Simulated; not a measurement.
## InH₂OF₃: molecular dynamics (part 1 of 3)

InH₂OF₃, SMILES [OH2+][In-]([F])([F])[F], computed with RKS PBE-d3bjatm/def2-SVP.

The geometry comes from this level: PBE0-D4/def2-TZVP. Figures and captions count atoms from 1; the log counts them from 0 in places.

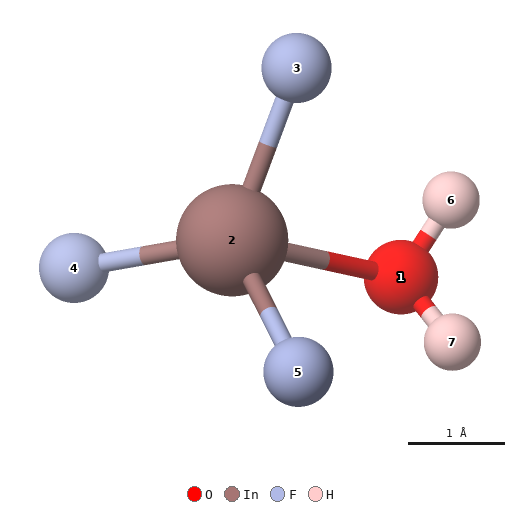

*The input geometry (ball-and-stick view, seen at a tilt; atoms are numbered from 1 in the order of the input). Sticks mark near contacts.*

Bond lengths as drawn: F–In 1.93 to 1.94 Å, H–O 0.97 Å and In–O 2.26 Å.

The input
```yaml
crystal:
  periodic: [false, false, false]
  atoms:
    - {symbol: O, position_ang: [-1.132633, 0.539295, 0.266084]}
    - {symbol: In, position_ang: [0.704058, -0.612493, -0.373198]}
    - {symbol: F, position_ang: [1.046135, -0.939573, 1.513066]}
    - {symbol: F, position_ang: [0.237760, -2.084071, -1.526999]}
    - {symbol: F, position_ang: [1.372354, 1.041535, -1.146930]}
    - {symbol: H, position_ang: [-1.155224, 0.530430, 1.231668]}
    - {symbol: H, position_ang: [-1.011249, 1.456976, -0.009490]}
basis:
  gaussian: {orbitals: def2-SVP}
hamiltonian: {xc: {name: PBE}, dispersion: d3bjatm}
md: {timestep: 2 fs, n_steps: 50, ensemble: nvt_langevin, temperature: 1500, initial_velocities: maxwell_boltzmann, friction: 0.01, seed: 894}
```

Command:
```bash
dft run in.yaml --threads 4 --pin off --events-out ev --progress --plain --max-ram 10444MiB
```

Log
```
Functional definition: PBE
  name "PBE"
  cite "Perdew, Burke & Ernzerhof, Phys. Rev. Lett. 77, 3865 (1996) doi:10.1103/PhysRevLett.77.3865"
  parent pbe
  parameter kappa = 0.804
  parameter beta = 0.06672455060314922
  exchange = pbe_x(kappa = kappa, mu = beta*pi^2/3)
  correlation = pbe_c(beta = beta)
1019 factors; their error is unknown
mean field evaluation 1: about -15377.8293 eV, gradient 8.1e1 eV
mean field evaluation 2: about -15328.2582 eV, gradient 1.9e2 eV
mean field evaluation 4: about -15388.3947 eV, gradient 1.1e1 eV
mean field evaluation 8: about -15388.5883 eV, gradient 1.7e-1 eV
mean field evaluation 16: about -15388.5492 eV, gradient 4.4e-5 eV
mean field -15388.54920138 eV, -565.5187524176 hartree, gradient 4.4e-5 eV, S^2 0.000000; 0 other end points of the search recorded, 0 dependent functions left out
the calculation of the forces begins
reference -15388.54925604 eV, -565.5187544262 hartree; 29, 29 occupied and 63, 63 virtual orbitals, 1019 factors
md step     0: t =     0.00 fs  T =  1285.7 K  F+E_penalty+E_count = -15388.64543433 eV  E_kin = 1.163340 eV  (26 SCF iters)
these checks for a lower state are left out or cut short: starts, cluster_reference, orbital_swaps, neighbouring_geometries, increment
1019 factors; their error is unknown
mean field -15388.35443181 eV, -565.5115947678 hartree, gradient 2.6e-5 eV, S^2 0.000000; 0 other end points of the search recorded, 0 dependent functions left out
the calculation of the forces begins
reference -15388.35448665 eV, -565.5115967830 hartree; 29, 29 occupied and 63, 63 virtual orbitals, 1019 factors
md step     1: t =     2.00 fs  T =  1310.8 K  F+E_penalty+E_count = -15388.45054038 eV  E_kin = 1.186058 eV  (29 SCF iters, 5 dispersion substeps)
[... from here on the SCF iterations and repeated set-up lines of each step are left out, up to the last step ...]
md step     2: t =     4.00 fs  T =  1335.0 K  F+E_penalty+E_count = -15388.46503465 eV  E_kin = 1.207962 eV  (29 SCF iters, 5 dispersion substeps)
md step     3: t =     6.00 fs  T =  1140.1 K  F+E_penalty+E_count = -15388.34151524 eV  E_kin = 1.031542 eV  (29 SCF iters, 5 dispersion substeps)
md step     4: t =     8.00 fs  T =  1346.7 K  F+E_penalty+E_count = -15388.48292340 eV  E_kin = 1.218564 eV  (29 SCF iters, 5 dispersion substeps)
md step     5: t =    10.00 fs  T =  1411.6 K  F+E_penalty+E_count = -15388.41816932 eV  E_kin = 1.277285 eV  (31 SCF iters, 5 dispersion substeps)
md step     6: t =    12.00 fs  T =  1208.6 K  F+E_penalty+E_count = -15388.33329708 eV  E_kin = 1.093600 eV  (30 SCF iters, 5 dispersion substeps)
md step     7: t =    14.00 fs  T =  1029.0 K  F+E_penalty+E_count = -15388.02594369 eV  E_kin = 0.931038 eV  (30 SCF iters, 5 dispersion substeps)
md step     8: t =    16.00 fs  T =   990.6 K  F+E_penalty+E_count = -15387.98315148 eV  E_kin = 0.896335 eV  (31 SCF iters, 5 dispersion substeps)
md step     9: t =    18.00 fs  T =   721.7 K  F+E_penalty+E_count = -15387.69853571 eV  E_kin = 0.653013 eV  (31 SCF iters, 5 dispersion substeps)
md step    10: t =    20.00 fs  T =  1095.7 K  F+E_penalty+E_count = -15388.01009499 eV  E_kin = 0.991381 eV  (30 SCF iters, 5 dispersion substeps)
md step    11: t =    22.00 fs  T =   975.6 K  F+E_penalty+E_count = -15387.98859466 eV  E_kin = 0.882780 eV  (30 SCF iters, 5 dispersion substeps)
md step    12: t =    24.00 fs  T =  1342.4 K  F+E_penalty+E_count = -15388.15956879 eV  E_kin = 1.214631 eV  (30 SCF iters, 5 dispersion substeps)
md step    13: t =    26.00 fs  T =   854.1 K  F+E_penalty+E_count = -15387.88517745 eV  E_kin = 0.772769 eV  (30 SCF iters, 5 dispersion substeps)
md step    14: t =    28.00 fs  T =   904.9 K  F+E_penalty+E_count = -15387.93873641 eV  E_kin = 0.818728 eV  (30 SCF iters, 5 dispersion substeps)
md step    15: t =    30.00 fs  T =   918.6 K  F+E_penalty+E_count = -15388.04472778 eV  E_kin = 0.831124 eV  (29 SCF iters, 5 dispersion substeps)
md step    16: t =    32.00 fs  T =  1068.4 K  F+E_penalty+E_count = -15388.31546464 eV  E_kin = 0.966698 eV  (30 SCF iters, 5 dispersion substeps)
md step    17: t =    34.00 fs  T =  1144.8 K  F+E_penalty+E_count = -15388.40627218 eV  E_kin = 1.035818 eV  (27 SCF iters, 5 dispersion substeps)
md step    18: t =    36.00 fs  T =  1194.0 K  F+E_penalty+E_count = -15388.30619104 eV  E_kin = 1.080378 eV  (30 SCF iters, 5 dispersion substeps)
md step    19: t =    38.00 fs  T =  1117.7 K  F+E_penalty+E_count = -15388.26475491 eV  E_kin = 1.011323 eV  (29 SCF iters, 5 dispersion substeps)
md step    20: t =    40.00 fs  T =  1147.9 K  F+E_penalty+E_count = -15388.25451827 eV  E_kin = 1.038688 eV  (29 SCF iters, 5 dispersion substeps)
md step    21: t =    42.00 fs  T =  1111.0 K  F+E_penalty+E_count = -15388.25895855 eV  E_kin = 1.005233 eV  (29 SCF iters, 5 dispersion substeps)
md step    22: t =    44.00 fs  T =  1058.7 K  F+E_penalty+E_count = -15388.17834160 eV  E_kin = 0.957890 eV  (29 SCF iters, 5 dispersion substeps)
md step    23: t =    46.00 fs  T =   870.4 K  F+E_penalty+E_count = -15387.96733088 eV  E_kin = 0.787566 eV  (29 SCF iters, 5 dispersion substeps)
md step    24: t =    48.00 fs  T =   618.7 K  F+E_penalty+E_count = -15387.72702679 eV  E_kin = 0.559782 eV  (28 SCF iters, 5 dispersion substeps)
md step    25: t =    50.00 fs  T =   655.6 K  F+E_penalty+E_count = -15387.76788646 eV  E_kin = 0.593197 eV  (29 SCF iters, 5 dispersion substeps)
md step    26: t =    52.00 fs  T =   773.8 K  F+E_penalty+E_count = -15387.95192041 eV  E_kin = 0.700111 eV  (29 SCF iters, 5 dispersion substeps)
md step    27: t =    54.00 fs  T =   931.3 K  F+E_penalty+E_count = -15388.12180691 eV  E_kin = 0.842650 eV  (29 SCF iters, 5 dispersion substeps)
md step    28: t =    56.00 fs  T =  1247.8 K  F+E_penalty+E_count = -15388.21961238 eV  E_kin = 1.129076 eV  (29 SCF iters, 5 dispersion substeps)
md step    29: t =    58.00 fs  T =  1299.2 K  F+E_penalty+E_count = -15388.23452556 eV  E_kin = 1.175528 eV  (29 SCF iters, 5 dispersion substeps)
md step    30: t =    60.00 fs  T =  1210.9 K  F+E_penalty+E_count = -15388.27804943 eV  E_kin = 1.095608 eV  (29 SCF iters, 5 dispersion substeps)
md step    31: t =    62.00 fs  T =  1393.2 K  F+E_penalty+E_count = -15388.36143044 eV  E_kin = 1.260584 eV  (30 SCF iters, 5 dispersion substeps)
md step    32: t =    64.00 fs  T =  1172.2 K  F+E_penalty+E_count = -15388.34702410 eV  E_kin = 1.060639 eV  (30 SCF iters, 5 dispersion substeps)
md step    33: t =    66.00 fs  T =  1066.1 K  F+E_penalty+E_count = -15388.24355848 eV  E_kin = 0.964666 eV  (30 SCF iters, 3 dispersion substeps)
md step    34: t =    68.00 fs  T =  1119.0 K  F+E_penalty+E_count = -15388.15194242 eV  E_kin = 1.012450 eV  (31 SCF iters, 3 dispersion substeps)
md step    35: t =    70.00 fs  T =   913.1 K  F+E_penalty+E_count = -15388.03560390 eV  E_kin = 0.826162 eV  (31 SCF iters, 3 dispersion substeps)
md step    36: t =    72.00 fs  T =   814.4 K  F+E_penalty+E_count = -15388.04346268 eV  E_kin = 0.736921 eV  (28 SCF iters, 3 dispersion substeps)
md step    37: t =    74.00 fs  T =   774.0 K  F+E_penalty+E_count = -15388.04347946 eV  E_kin = 0.700361 eV  (30 SCF iters, 3 dispersion substeps)
md step    38: t =    76.00 fs  T =   651.5 K  F+E_penalty+E_count = -15388.02007625 eV  E_kin = 0.589524 eV  (30 SCF iters, 3 dispersion substeps)
md step    39: t =    78.00 fs  T =   734.4 K  F+E_penalty+E_count = -15387.98978887 eV  E_kin = 0.664534 eV  (30 SCF iters, 3 dispersion substeps)
md step    40: t =    80.00 fs  T =   731.0 K  F+E_penalty+E_count = -15387.94275615 eV  E_kin = 0.661380 eV  (30 SCF iters, 3 dispersion substeps)
md step    41: t =    82.00 fs  T =   669.0 K  F+E_penalty+E_count = -15387.92102341 eV  E_kin = 0.605319 eV  (30 SCF iters, 3 dispersion substeps)
md step    42: t =    84.00 fs  T =   913.9 K  F+E_penalty+E_count = -15387.93845681 eV  E_kin = 0.826878 eV  (31 SCF iters, 3 dispersion substeps)
md step    43: t =    86.00 fs  T =  1196.3 K  F+E_penalty+E_count = -15388.05321599 eV  E_kin = 1.082460 eV  (30 SCF iters, 3 dispersion substeps)
md step    44: t =    88.00 fs  T =  1442.5 K  F+E_penalty+E_count = -15388.19493738 eV  E_kin = 1.305176 eV  (30 SCF iters, 3 dispersion substeps)
md step    45: t =    90.00 fs  T =  1741.6 K  F+E_penalty+E_count = -15388.26709422 eV  E_kin = 1.575879 eV  (30 SCF iters, 3 dispersion substeps)
md step    46: t =    92.00 fs  T =  1431.8 K  F+E_penalty+E_count = -15388.15417494 eV  E_kin = 1.295490 eV  (30 SCF iters, 5 dispersion substeps)
md step    47: t =    94.00 fs  T =  1428.9 K  F+E_penalty+E_count = -15388.17969651 eV  E_kin = 1.292915 eV  (31 SCF iters, 5 dispersion substeps)
md step    48: t =    96.00 fs  T =  1840.4 K  F+E_penalty+E_count = -15388.33362352 eV  E_kin = 1.665262 eV  (30 SCF iters, 5 dispersion substeps)
md step    49: t =    98.00 fs  T =  1944.2 K  F+E_penalty+E_count = -15388.38876638 eV  E_kin = 1.759144 eV  (30 SCF iters, 5 dispersion substeps)
these checks for a lower state are left out or cut short: starts, cluster_reference, orbital_swaps, neighbouring_geometries, increment
1019 factors; their error is unknown
mean field -15388.14810509 eV, -565.5040124005 hartree, gradient 1.3e-5 eV, S^2 0.000000; 0 other end points of the search recorded, 0 dependent functions left out
the calculation of the forces begins
reference -15388.14815870 eV, -565.5040143707 hartree; 29, 29 occupied and 63, 63 virtual orbitals, 1019 factors
1019 factors; their error is unknown
mean field evaluation 416: about -15388.1867 eV, gradient 2.4e-1 eV
mean field -15388.14810509 eV, -565.5040124005 hartree, gradient 1.3e-5 eV, S^2 0.000000; 1 other end points of the search recorded, 0 dependent functions left out
the calculation of the forces begins
reference -15388.14815870 eV, -565.5040143707 hartree; 29, 29 occupied and 63, 63 virtual orbitals, 1019 factors
md step    50: t =   100.00 fs  T =  1726.4 K  F+E_penalty+E_count = -15388.24139539 eV  E_kin = 1.562110 eV  (29 SCF iters, 5 dispersion substeps)
```

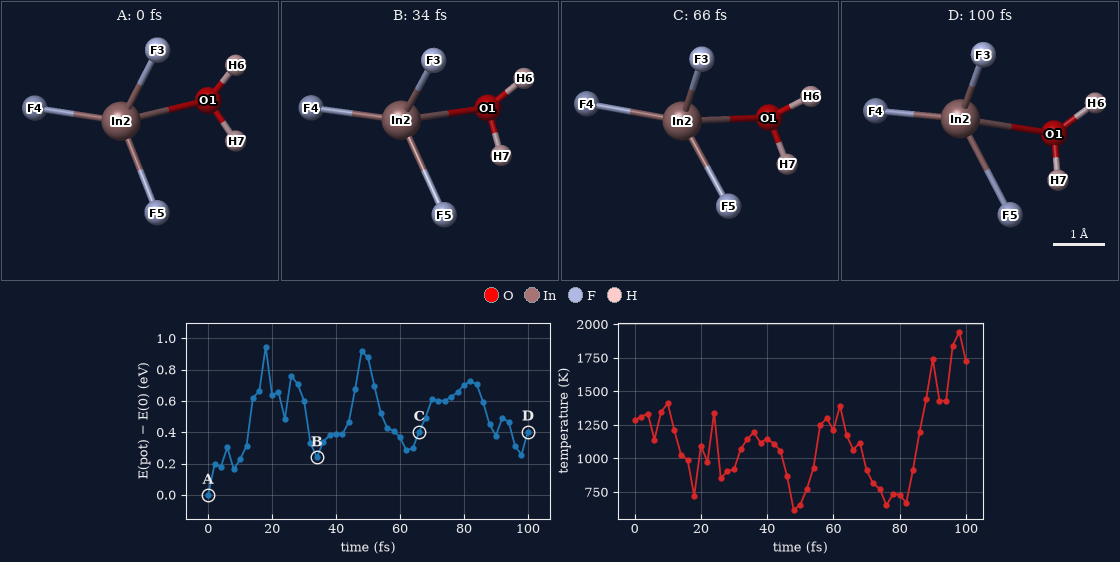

*Frames of the molecular dynamics (ball-and-stick, seen at a tilt) above the curves, on which the letters mark them.*

The trajectory kept here has 51 frames over 100 fs. The temperature starts at 1286 K, ranges from 619 to 1944 K and averages 1147 K over the second half. The potential energy ends 0.404 eV above its first value. After an unweighted best fit of the last frame on the first, the root-mean-square displacement is 0.44 Å.

```
Total energy: -15388.24144900 eV, -565.5074427261 hartree
Atom 0 at    -1.393611     0.269452    -0.053539 Å, force    -1.443689    -2.269958     2.694855 eV/Å
Atom 1 at     0.737260    -0.798515    -0.424437 Å, force    -0.906329     3.104652     0.565797 eV/Å
Atom 2 at     1.751152    -0.960315     1.247229 Å, force    -0.048084     0.102627     0.067640 eV/Å
Atom 3 at     0.629137    -2.283262    -1.585317 Å, force    -0.150106    -1.448120    -1.169620 eV/Å
Atom 4 at     0.344857     1.117180    -1.274049 Å, force     1.209513    -0.667020    -0.214110 eV/Å
Atom 5 at    -1.693085     0.444819     0.901001 Å, force     0.579561     0.205785    -1.822458 eV/Å
Atom 6 at    -1.060558     1.026202    -0.574050 Å, force     0.759133     0.972034    -0.122104 eV/Å
Dipole moment:    -0.440323     0.253463     0.363033 e Å
```

Trajectory as extended XYZ (Å, eV, eV/Å), 51 frames, from step=0 to step=50
```
7
Properties=species:S:1:pos:R:3:forces:R:3 step=0 time_fs=0.0 energy=-15388.64543 temperature=1285.7
O    -1.1326    0.5393    0.2661   -0.4698  -0.5539  -0.4703
In    0.7041   -0.6125   -0.3732    0.1490  -0.0249  -0.0001
F     1.0461   -0.9396    1.5131    0.1148  -0.1170   0.7888
F     0.2378   -2.0841   -1.5270   -0.2516  -0.6951  -0.5485
F     1.3724    1.0415   -1.1469    0.2501   0.7015  -0.3097
H    -1.1552    0.5304    1.2317    0.0566   0.0394   0.6783
H    -1.0112    1.4570   -0.0095    0.1508   0.6500  -0.1384
7
Properties=species:S:1:pos:R:3:forces:R:3 step=1 time_fs=2.0 energy=-15388.45054 temperature=1310.8
O    -1.1475    0.5292    0.2581   -0.1337   2.0734  -3.9403
In    0.6984   -0.6106   -0.3690    0.2195  -0.4250  -0.1481
F     1.0915   -0.9257    1.5237    0.0489  -0.0313   0.4354
F     0.2360   -2.0970   -1.5430   -0.1202  -0.2578  -0.1959
F     1.3647    1.0490   -1.1563    0.1512   0.5450  -0.1951
H    -1.0958    0.6239    1.1629    0.1014  -0.3708   4.5112
H    -0.9408    1.5058    0.0396   -0.2671  -1.5336  -0.4671
7
Properties=species:S:1:pos:R:3:forces:R:3 step=2 time_fs=4.0 energy=-15388.46503 temperature=1335.0
O    -1.1576    0.5285    0.2409    0.4558   2.7760   2.1956
In    0.6916   -0.6077   -0.3649    0.2926  -0.7293  -0.3012
F     1.1385   -0.9095    1.5343   -0.0441   0.0439   0.1056
F     0.2321   -2.1112   -1.5602    0.0084   0.1671   0.1579
F     1.3577    1.0602   -1.1660    0.0493   0.3304  -0.0642
H    -1.0407    0.6990    1.2438   -0.4095  -1.3978  -1.0171
H    -0.8820    1.4957    0.0782   -0.3526  -1.1902  -1.0766
7
Properties=species:S:1:pos:R:3:forces:R:3 step=3 time_fs=6.0 energy=-15388.34152 temperature=1140.1
O    -1.1643    0.5359    0.2320    0.3438   1.1562   3.7783
In    0.6853   -0.6051   -0.3617    0.3887  -1.0584  -0.4785
F     1.1863   -0.8926    1.5426   -0.1633   0.1048  -0.2051
F     0.2273   -2.1294   -1.5777    0.1276   0.5820   0.5023
F     1.3523    1.0712   -1.1751   -0.0702   0.1198   0.0616
H    -1.0052    0.7164    1.2710   -0.7345  -1.6195  -2.1152
H    -0.8362    1.4409    0.0829    0.1079   0.7151  -1.5434
```

Timing: the run behind this (7 atoms in its input) needed 32 s on 4 threads of Intel Xeon at 2.6 GHz. The host was shared, and the program was a development build.
